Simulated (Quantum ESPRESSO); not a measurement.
# ZnSe (Stilleite): potentials for phonons, part 2 of 3

Wanted: the same phonon run on ZnSe (Stilleite) at several levels.

Quantum ESPRESSO 7.5; DFT LDA, scalar-relativistic, plane waves, JTH PAW pseudopotentials.

So far. Step 2 (A probe with smearing): A gap of 1.0 eV opens on this mesh, so the crystal is taken as an insulator; the start stands at -2.5 GPa. Step 4 (Self-consistent run for the response): The cell stands at -0.002 GPa, close enough for phonons. The relaxed cell has a = 5.567 Å (conventional setting).

### 5. Zone-centre response

At q = 0 one unit cell holds all displacements; symmetry groups them into irreducible representations that are solved one by one. The response to a field gives ε∞ and the Born charges, which polar modes need.

The input, ph.in:

```
phonons
 &inputph
    prefix='x',
    outdir='./tmp',
    fildyn='g.dyn',
    tr2_ph=1.0d-18,
    epsil=.true.,
 /
0.000000000000 0.000000000000 0.000000000000
```

Started as:

```
$ OMP_NUM_THREADS=1 mpirun -n 4 ph.x -nk 4 -in ph.in > ph.out
```

Output:

```text
[banners, grids, parts of the stress and lines that vanish by symmetry left out]
[banner, memory and clock lines left out]
Program PHONON v.7.5

     ./tmp/x.save/

     file Zn.upf: wavefunction(s)  0S 0P 0P 3D 0D renormalized
     file Se.upf: wavefunction(s)  0S 4P 0P renormalized

     IMPORTANT: XC functional enforced from input :
     Exchange-correlation= PW
                           (   1   4   0   0   0   0   0)
     Any further DFT definition will be discarded
     Please, verify this is what you really want

     G-vector sticks info

     Check: negative core charge=   -0.000006

     negative rho (up, down):  5.628E-04 0.000E+00
     Reading collected, re-writing distributed wavefunctions in ./tmp/

     Number and degeneracy of irreps per q-point
       N         xq(1)         xq(2)         xq(3)   N irreps
       1   0.000000000   0.000000000   0.000000000       2
        3   3

     Calculation of q =    0.0000000   0.0000000   0.0000000

     phonons

     bravais-lattice index     =            0
     lattice parameter (alat)  =       7.4389  a.u.
     unit-cell volume          =     291.0757 (a.u.)^3
     number of atoms/cell      =            2
     number of atomic types    =            2
     kinetic-energy cut-off    =      50.0000  Ry
     charge density cut-off    =     250.0000  Ry
     convergence threshold     =      1.0E-18
     beta                      =       0.7000
     number of iterations used =            4
     Exchange-correlation= PW
                           (   1   4   0   0   0   0   0)

     celldm(1)=    7.43887  celldm(2)=    0.00000  celldm(3)=    0.00000
     celldm(4)=    0.00000  celldm(5)=    0.00000  celldm(6)=    0.00000

     crystal axes: (cart. coord. in units of alat)
               a(1) = (  0.0000  0.7071  0.7071 )
               a(2) = (  0.7071  0.0000  0.7071 )
               a(3) = (  0.7071  0.7071  0.0000 )

     reciprocal axes: (cart. coord. in units 2 pi/alat)
               b(1) = ( -0.7071  0.7071  0.7071 )
               b(2) = (  0.7071 -0.7071  0.7071 )
               b(3) = (  0.7071  0.7071 -0.7071 )

     Atoms inside the unit cell:

     Cartesian axes

     site n.  atom      mass           positions (alat units)
        1  Zn     65.3800   tau(    1) = (    0.00000    0.00000    0.00000  )
        2  Se     78.9710   tau(    2) = (    0.35355    0.35355    0.35355  )

     Computing dynamical matrix for
                    q = (   0.0000000   0.0000000   0.0000000 )

     25 Sym.Ops. (with q -> -q+G )

     G cutoff =  350.4243  (  19579 G-vectors)     FFT grid: ( 40, 40, 40)
     G cutoff =  280.3394  (  13851 G-vectors)  smooth grid: ( 36, 36, 36)
     number of k points=    29
                       cart. coord. in units 2pi/alat
        k(    1) = (   0.0000000   0.0000000   0.0000000), wk =   0.0039062
        k(    2) = (   0.0883883   0.0883883  -0.0883883), wk =   0.0312500
        k(    3) = (   0.1767767   0.1767767  -0.1767767), wk =   0.0312500
        [... further k-points left out ...]

     PseudoPot. # 1 for Zn read from file:
     ./pseudo/Zn.upf
     Pseudo is Projector augmented-wave + core cor, Zval = 12.0
     Shape of augmentation charge: SINC**2
     Using radial grid of 1049 points,  6 beta functions with:
                l(1) =   0
                l(2) =   0
                l(3) =   1
                l(4) =   1
                l(5) =   2
                l(6) =   2
     Q(r) pseudized with 0 coefficients

     PseudoPot. # 2 for Se read from file:
     ./pseudo/Se.upf
     Pseudo is Projector augmented-wave + core cor, Zval =  6.0
     Shape of augmentation charge: BESSEL
     Using radial grid of 1059 points,  4 beta functions with:
                l(1) =   0
                l(2) =   0
                l(3) =   1
                l(4) =   1
     Q(r) pseudized with 0 coefficients

     Mode symmetry, T_d (-43m)  point group:

     Electric field:
     Dielectric constant
     Born effective charges as d Force / d E

     Atomic displacements:
     There are    2 irreducible representations

     Representation     1      3 modes -  To be done

     Representation     2      3 modes -  To be done

     Alpha used in Ewald sum =   2.5000

     negative rho (up, down):  5.628E-04 0.000E+00

     Electric Fields Calculation

      iter #   1   av.it.:   8.0
      thresh= 1.000E-02 alpha_mix =  0.700 |ddv_scf|^2 =  2.007E-07

      iter #   2   av.it.:  13.4
      thresh= 4.480E-05 alpha_mix =  0.700 |ddv_scf|^2 =  1.229E-08

      iter #   3   av.it.:  13.5
      thresh= 1.109E-05 alpha_mix =  0.700 |ddv_scf|^2 =  1.245E-10

      iter #   4   av.it.:  14.0
      thresh= 1.116E-06 alpha_mix =  0.700 |ddv_scf|^2 =  1.726E-12

      iter #   5   av.it.:  13.8
      thresh= 1.314E-07 alpha_mix =  0.700 |ddv_scf|^2 =  8.407E-14

      iter #   6   av.it.:  13.4
      thresh= 2.899E-08 alpha_mix =  0.700 |ddv_scf|^2 =  1.472E-16

      iter #   7   av.it.:  14.9
      thresh= 1.213E-09 alpha_mix =  0.700 |ddv_scf|^2 =  8.167E-18

      iter #   8   av.it.:  15.1
      thresh= 2.858E-10 alpha_mix =  0.700 |ddv_scf|^2 =  2.316E-20

     End of electric fields calculation

          Dielectric constant in cartesian axis

          (       8.147399439       0.000000000      -0.000000000 )
          (       0.000000000       8.147399439       0.000000000 )
          (       0.000000000       0.000000000       8.147399439 )

          Effective charges (d Force / dE) in cartesian axis without acoustic sum rule applied (asr)

           atom    1  Zn    Mean Z*:        1.98760
      Ex  (        1.98760        0.00000       -0.00000 )
      Ey  (        0.00000        1.98760        0.00000 )
      Ez  (       -0.00000       -0.00000        1.98760 )
           atom    2  Se    Mean Z*:       -2.03585
      Ex  (       -2.03585       -0.00000       -0.00000 )
      Ey  (       -0.00000       -2.03585       -0.00000 )
      Ez  (       -0.00000       -0.00000       -2.03585 )

          Effective charges Sum: Mean:       -0.04826
             -0.04826       -0.00000       -0.00000
             -0.00000       -0.04826       -0.00000
             -0.00000       -0.00000       -0.04826

          Effective charges (d Force / dE) in cartesian axis with asr applied:
           atom    1  Zn    Mean Z*:        2.01172
      E*x (        2.01172        0.00000        0.00000 )
      E*y (        0.00000        2.01172        0.00000 )
      E*z (       -0.00000        0.00000        2.01172 )
           atom    2  Se    Mean Z*:       -2.01172
      E*x (       -2.01172       -0.00000       -0.00000 )
      E*y (       -0.00000       -2.01172       -0.00000 )
      E*z (        0.00000       -0.00000       -2.01172 )

     Representation #   1 modes #   1   2   3

     Self-consistent Calculation

      iter #   1   av.it.:   7.2
      thresh= 1.000E-02 alpha_mix =  0.700 |ddv_scf|^2 =  7.271E-08

      iter #   2   av.it.:  14.0
      thresh= 2.697E-05 alpha_mix =  0.700 |ddv_scf|^2 =  3.206E-09

      iter #   3   av.it.:  13.9
      thresh= 5.662E-06 alpha_mix =  0.700 |ddv_scf|^2 =  1.368E-10

      iter #   4   av.it.:  13.9
      thresh= 1.170E-06 alpha_mix =  0.700 |ddv_scf|^2 =  7.760E-13

      iter #   5   av.it.:  14.3
      thresh= 8.809E-08 alpha_mix =  0.700 |ddv_scf|^2 =  1.809E-14

      iter #   6   av.it.:  14.4
      thresh= 1.345E-08 alpha_mix =  0.700 |ddv_scf|^2 =  3.131E-16

[...]
End of self-consistent calculation

     Convergence has been achieved

     Representation #   2 modes #   4   5   6

     Self-consistent Calculation

[...]
iter #   2   av.it.:  14.2
      thresh= 1.395E-04 alpha_mix =  0.700 |ddv_scf|^2 =  2.653E-08

      iter #   3   av.it.:  14.1
      thresh= 1.629E-05 alpha_mix =  0.700 |ddv_scf|^2 =  6.708E-10

      iter #   4   av.it.:  14.1
      thresh= 2.590E-06 alpha_mix =  0.700 |ddv_scf|^2 =  3.417E-11

      iter #   5   av.it.:  14.2
      thresh= 5.846E-07 alpha_mix =  0.700 |ddv_scf|^2 =  2.734E-13

      iter #   6   av.it.:  14.8
      thresh= 5.228E-08 alpha_mix =  0.700 |ddv_scf|^2 =  2.461E-15

      iter #   7   av.it.:  14.3
      thresh= 4.961E-09 alpha_mix =  0.700 |ddv_scf|^2 =  1.203E-16

      iter #   8   av.it.:  14.4
      thresh= 1.097E-09 alpha_mix =  0.700 |ddv_scf|^2 =  5.229E-19

     End of self-consistent calculation

     Convergence has been achieved

     Number of q in the star =    1
     List of q in the star:
          1   0.000000000   0.000000000   0.000000000

          Dielectric constant in cartesian axis

          (       8.147399439       0.000000000      -0.000000000 )
          (       0.000000000       8.147399439       0.000000000 )
          (       0.000000000       0.000000000       8.147399439 )

          Effective charges (d Force / dE) in cartesian axis without acoustic sum rule applied (asr)

           atom    1  Zn    Mean Z*:        1.98760
      Ex  (        1.98760        0.00000       -0.00000 )
      Ey  (        0.00000        1.98760        0.00000 )
      Ez  (       -0.00000       -0.00000        1.98760 )
           atom    2  Se    Mean Z*:       -2.03585
      Ex  (       -2.03585       -0.00000       -0.00000 )
      Ey  (       -0.00000       -2.03585       -0.00000 )
      Ez  (       -0.00000       -0.00000       -2.03585 )

          Effective charges Sum: Mean:       -0.04826
             -0.04826       -0.00000       -0.00000
             -0.00000       -0.04826       -0.00000
             -0.00000       -0.00000       -0.04826

          Effective charges (d Force / dE) in cartesian axis with asr applied:
           atom    1  Zn    Mean Z*:        2.01172
      E*x (        2.01172        0.00000        0.00000 )
      E*y (        0.00000        2.01172        0.00000 )
      E*z (       -0.00000        0.00000        2.01172 )
           atom    2  Se    Mean Z*:       -2.01172
      E*x (       -2.01172       -0.00000       -0.00000 )
      E*y (       -0.00000       -2.01172       -0.00000 )
      E*z (        0.00000       -0.00000       -2.01172 )

     Diagonalizing the dynamical matrix

     q = (    0.000000000   0.000000000   0.000000000 )

 **************************************************************************
     freq (    1) =       0.054689 [THz] =       1.824235 [cm-1]
     freq (    2) =       0.054689 [THz] =       1.824235 [cm-1]
     freq (    3) =       0.054689 [THz] =       1.824235 [cm-1]
     freq (    4) =       6.565242 [THz] =     218.992906 [cm-1]
     freq (    5) =       6.565242 [THz] =     218.992906 [cm-1]
     freq (    6) =       6.565242 [THz] =     218.992906 [cm-1]
 **************************************************************************

     Mode symmetry, T_d (-43m)  point group:

     freq (   1-   3) =          1.8  [cm-1]   --> T_2  G_15 P_4   I+R
     freq (   4-   6) =        219.0  [cm-1]   --> T_2  G_15 P_4   I+R
```

The job ended after 88 s (4 MPI ranks of Arm Neoverse V2, shared host; 5.9 min of CPU time).

Numbers from this step:

```yaml
miss_of_the_charge_sum_rule: 0.04825 e
largest_acoustic_frequency_at_the_zone_centre_before_the_sum_rule: 1.82 cm⁻¹
highest_optical_zone_centre_mode_no_lo_to_term: 219.0 cm⁻¹
lowest_optical_zone_centre_mode: 219.0 cm⁻¹
mean_high_frequency_dielectric_constant: 8.147
largest_born_charge_in_size_third_of_the_trace: 2.036 e
```

Born charge (rows field, columns displacement), before the sum rule (e), principal values of the symmetric part by kind of site:

```tsv
atom	atoms with these values	low	middle	high	mean
Zn1	1	1.99	1.99	1.99	1.99
Se2	1	-2.04	-2.04	-2.04	-2.04
```

In full for Zn1:

```
1.99 0.00 0.00
0.00 1.99 0.00
0.00 0.00 1.99
```

High-frequency dielectric tensor:

```
8.15 0.00 0.00
0.00 8.15 0.00
0.00 0.00 8.15
```

The acoustic modes at Γ come out as far as 1.8 cm⁻¹ from zero, where they should vanish, a small numerical error; the Born charges miss their sum rule by 0.048 e, which is fair.

### 6. Zone-centre analysis

A rigid shift of the crystal must cost nothing, but grids and finite bases break this; the acoustic sum rule is imposed before the matrix is diagonalised again. With Born charges the intensities follow, and the static dielectric tensor.

The input, dynmat.in:

```
 &input
    fildyn='g.dyn',
    asr='simple',
    fileig='dynmat.eig',
    lperm=.true.,
 /
```

Started as:

```
$ dynmat.x -in dynmat.in > dynmat.out
```

Output:

```text
[banner, memory and clock lines left out]
Program DYNMAT v.7.5

     Reading Dynamical Matrix from file g.dyn
     ...Force constants read
     ...epsilon and Z* read
     A direction for q was not specified:TO-LO splitting will be absent

     Polarizability (A^3 units)
     multiply by 0.295642 for Clausius-Mossotti correction
        24.532819    0.000000    0.000000
         0.000000   24.532819    0.000000
        -0.000000    0.000000   24.532819

     IR activities are in (D/A)^2/amu units

# mode   [cm-1]    [THz]      IR
    1      0.00    0.0000    0.0000
    2      0.00    0.0000    0.0000
    3      0.00    0.0000    0.0000
    4    218.98    6.5650    2.6104
    5    218.98    6.5650    2.6104
    6    218.98    6.5650    2.6104

Electronic dielectric permittivity tensor (relative, adimensional)
         8.147399    0.000000    0.000000
         0.000000    8.147399    0.000000
        -0.000000    0.000000    8.147399

 ... with zone-center polar mode contributions
        10.839134    0.000000    0.000000
         0.000000   10.839134    0.000000
         0.000000    0.000000   10.839134
```

It took 0.47 s on 1 thread.

Read from the output:

```
mean static dielectric constant : 10.84
```

Unit eigenvectors of the mass-weighted matrix after the sum rule; no LO-TO term. The modes at Γ (shares of kinetic energy by element, %):

```tsv
mode	frequency (cm⁻¹)	symmetry	Zn %	Se %
1	0.0	acoustic	45	55
2	0.0	acoustic	45	55
3	0.0	acoustic	45	55
4	219.0	T2	55	45
5	219.0	T2	55	45
6	219.0	T2	55	45
```

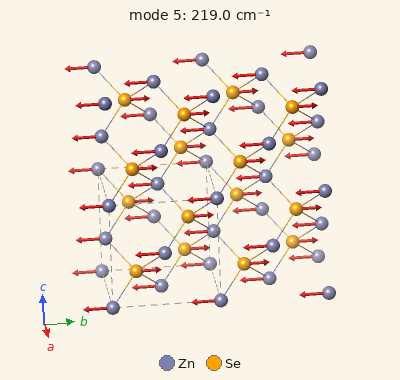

Displacement patterns of mode 5 at Γ; arrows are exaggerated. Bonds to atoms that aren't drawn are left out. 1×2×2 conventional cells are drawn. Some periodic images of atoms are drawn too.

Degenerate modes summed, no LO-TO term. Lines of the infrared spectrum (strongest = 100):

```tsv
position (cm⁻¹)	lines merged	label	IR intensity, relative
219	3	T2	100
```

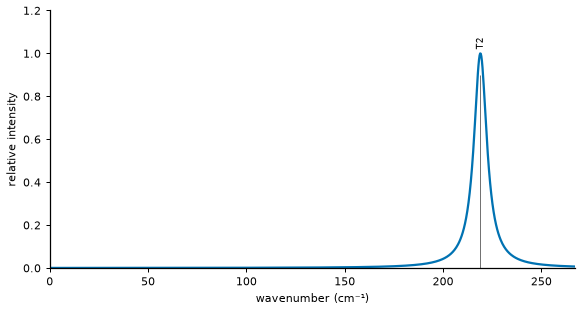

The infrared spectrum, broadened with Lorentzians of width 8 cm⁻¹; bars mark the lines.

Static dielectric tensor (ions relaxed, fixed cell):

```
10.84  0.00  0.00
 0.00 10.84  0.00
 0.00  0.00 10.84
```

The rule moves no optical mode by more than 0.1 cm⁻¹.

### 7. Modes along a direction of q (1 0 0)

A longitudinal polar mode sets up a macroscopic field that stiffens it; the term hangs on the direction from which q goes to zero.

The input, dynmat.in:

```
 &input
    fildyn='g.dyn',
    asr='simple',
    fileig='dynmat.eig',
    q(1)=1.0,
    q(2)=0.0,
    q(3)=0.0,
 /
```

Started as:

```
$ dynmat.x -in dynmat.in > dynmat.out
```

Output:

```text
[banner, memory and clock lines left out]
Program DYNMAT v.7.5

     Reading Dynamical Matrix from file g.dyn
     ...Force constants read
     ...epsilon and Z* read

     Polarizability (A^3 units)
     multiply by 0.295642 for Clausius-Mossotti correction
        24.532819    0.000000    0.000000
         0.000000   24.532819    0.000000
        -0.000000    0.000000   24.532819

     IR activities are in (D/A)^2/amu units

# mode   [cm-1]    [THz]      IR
    1     -0.00   -0.0000    0.0000
    2      0.00    0.0000    0.0000
    3      0.00    0.0000    0.0000
    4    218.98    6.5650    2.6104
    5    218.98    6.5650    2.6104
    6    252.58    7.5722    2.6104
```

Elapsed: 0.47 s, on 1 thread.

This step gave:

| Property | Result |
| --- | --- |
| highest mode moved by the LO-TO term | 252.6 cm⁻¹ |

Zone-centre frequencies as printed; negative means imaginary. Modes:

```tsv
mode	frequency (cm⁻¹)
1	0
2	0
3	0
4	219
5	219
6	252.6
```

The field moves one mode, from 219 to 253 cm⁻¹; the others stay.

### 8. Relaxation, LDA, GBRV ultrasoft

Each level has its own equilibrium cell, and frequencies belong to that cell.

The potential files change with the level, under the same file names as before.

This step: DFT LDA, scalar-relativistic, plane waves, GBRV ultrasoft pseudopotentials (Quantum ESPRESSO 7.5).

The input, relax.in:

```
 &control
    calculation='vc-relax',
    prefix='x',
    outdir='./tmp',
    pseudo_dir='./pseudo',
    tprnfor=.true.,
    tstress=.true.,
    forc_conv_thr=2.0d-05,
    etot_conv_thr=1.0d-07,
    nstep=40,
 /
 &system
    ibrav=0,
    nat=2,
    ntyp=2,
    ecutwfc=45.0,
    ecutrho=270.0,
    occupations='fixed',
    nbnd=15,
 /
 &electrons
    conv_thr=1.0d-11,
    mixing_beta=0.7,
    electron_maxstep=100,
 /
 &ions
 /
 &cell
    press_conv_thr=0.2,
 /
ATOMIC_SPECIES
 Zn     65.3800  Zn.upf
 Se     78.9710  Se.upf
CELL_PARAMETERS angstrom
     0.000000000    2.783511981    2.783511981
     2.783511981    0.000000000    2.783511981
     2.783511981    2.783511981    0.000000000
ATOMIC_POSITIONS crystal
 Zn     0.000000000   0.000000000   0.000000000
 Se     0.250000000   0.250000000   0.250000000
K_POINTS automatic
 8 8 8 0 0 0
```

Started as:

```
$ OMP_NUM_THREADS=1 mpirun -n 4 pw.x -nk 4 -in relax.in > relax.out
```

Output:

```text
[banners, grids, parts of the stress and lines that vanish by symmetry left out]
[banner, memory and clock lines left out]
Program PWSCF v.7.5

[...]
kinetic-energy cutoff     =      45.0000  Ry
     charge density cutoff     =     270.0000  Ry
     scf convergence threshold =      1.0E-11
[...]
energy convergence thresh.=      1.0E-07
     force convergence thresh. =      2.0E-05
     press convergence thresh. =      2.0E-01
     Exchange-correlation= SLA  PZ   NOGX NOGC
                           (   1   1   0   0   0   0   0)
[...]
24 Sym. Ops. (no inversion) found
[...]
number of k points=    29
[...]
End of self-consistent calculation
[...]
highest occupied, lowest unoccupied level (ev):     6.7676    8.0099
!    total energy              =    -504.52622646 Ry
[...]
convergence has been achieved in  10 iterations
[...]
kinetic-energy cutoff     =      45.0000  Ry
     charge density cutoff     =     270.0000  Ry
     scf convergence threshold =      1.0E-13
[...]
press convergence thresh. =      2.0E-01
     Exchange-correlation= SLA  PZ   NOGX NOGC
                           (   1   1   0   0   0   0   0)
[...]
24 Sym. Ops. (no inversion) found
[...]
number of k points=    29
[...]
End of self-consistent calculation
[...]
highest occupied, lowest unoccupied level (ev):     6.7873    8.0354
!    total energy              =    -504.52622036 Ry
[...]
convergence has been achieved in  11 iterations
[...]
atom    1 type  1   force =     0.00000000   -0.00000000    0.00000000
     atom    2 type  2   force =    -0.00000000    0.00000000   -0.00000000
     Total force =     0.000000     Total SCF correction =     0.000000
[...]
total   stress  (Ry/bohr**3)                   (kbar)     P=        0.02
[...]
XML data file, charge density, pseudopotentials, collected wavefunctions
```

Elapsed: 14 s, on 4 MPI ranks; 57 s of CPU time.

Little changed from the start: no atom moved by 0.005 Å and no cell edge by 0.1 %.

This step gave:

* volume per atom: 21.54 Å³
* pressure: 0.002 GPa
* gap on the k-mesh: 1.248 eV

### 9. Ground state, LDA, GBRV ultrasoft

The input, scf.in:

```
 &control
    calculation='scf',
    prefix='x',
    outdir='./tmp',
    pseudo_dir='./pseudo',
    tprnfor=.true.,
    tstress=.true.,
 /
 &system
    ibrav=0,
    nat=2,
    ntyp=2,
    ecutwfc=45.0,
    ecutrho=270.0,
    occupations='fixed',
    nbnd=15,
 /
 &electrons
    conv_thr=1.0d-12,
    mixing_beta=0.7,
    electron_maxstep=100,
 /
ATOMIC_SPECIES
 Zn     65.3800  Zn.upf
 Se     78.9710  Se.upf
CELL_PARAMETERS angstrom
     0.000000000    2.782216548    2.782216548
     2.782216548    0.000000000    2.782216548
     2.782216548    2.782216548    0.000000000
ATOMIC_POSITIONS crystal
 Zn     0.000000000   0.000000000   0.000000000
 Se     0.250000000   0.250000000   0.250000000
K_POINTS automatic
 8 8 8 0 0 0
```

Started as:

```
$ OMP_NUM_THREADS=1 mpirun -n 4 pw.x -nk 4 -in scf.in > scf.out
```

Output:

```text
[banners, grids, parts of the stress and lines that vanish by symmetry left out]
[banner, memory and clock lines left out]
Program PWSCF v.7.5

[...]
kinetic-energy cutoff     =      45.0000  Ry
     charge density cutoff     =     270.0000  Ry
     scf convergence threshold =      1.0E-12
[...]
Exchange-correlation= SLA  PZ   NOGX NOGC
                           (   1   1   0   0   0   0   0)
[...]
24 Sym. Ops. (no inversion) found
[...]
number of k points=    29
[...]
End of self-consistent calculation
[...]
highest occupied, lowest unoccupied level (ev):     6.7873    8.0354
!    total energy              =    -504.52622036 Ry
[...]
convergence has been achieved in  11 iterations
[...]
atom    1 type  1   force =    -0.00000000    0.00000000   -0.00000000
     atom    2 type  2   force =     0.00000000   -0.00000000    0.00000000
     Total force =     0.000000     Total SCF correction =     0.000000
[...]
total   stress  (Ry/bohr**3)                   (kbar)     P=        0.02
[...]
XML data file, charge density, pseudopotentials, collected wavefunctions
```

The job ended after 4.8 s (4 MPI ranks; 19 s of CPU time).

(Continued in part 3 of 3.)

[Host names and launcher messages were left out of these logs when they were recorded.]

[Logs are printed without paths, hosts, clocks, repeated set-up lines and the standing remarks that a program may print on its own settings, such as how far it seeks lower states.]

[Hosts, paths, dates, database ids (printed as entryN), source tags and the programs' standing remarks are cut or masked in the printed files.]
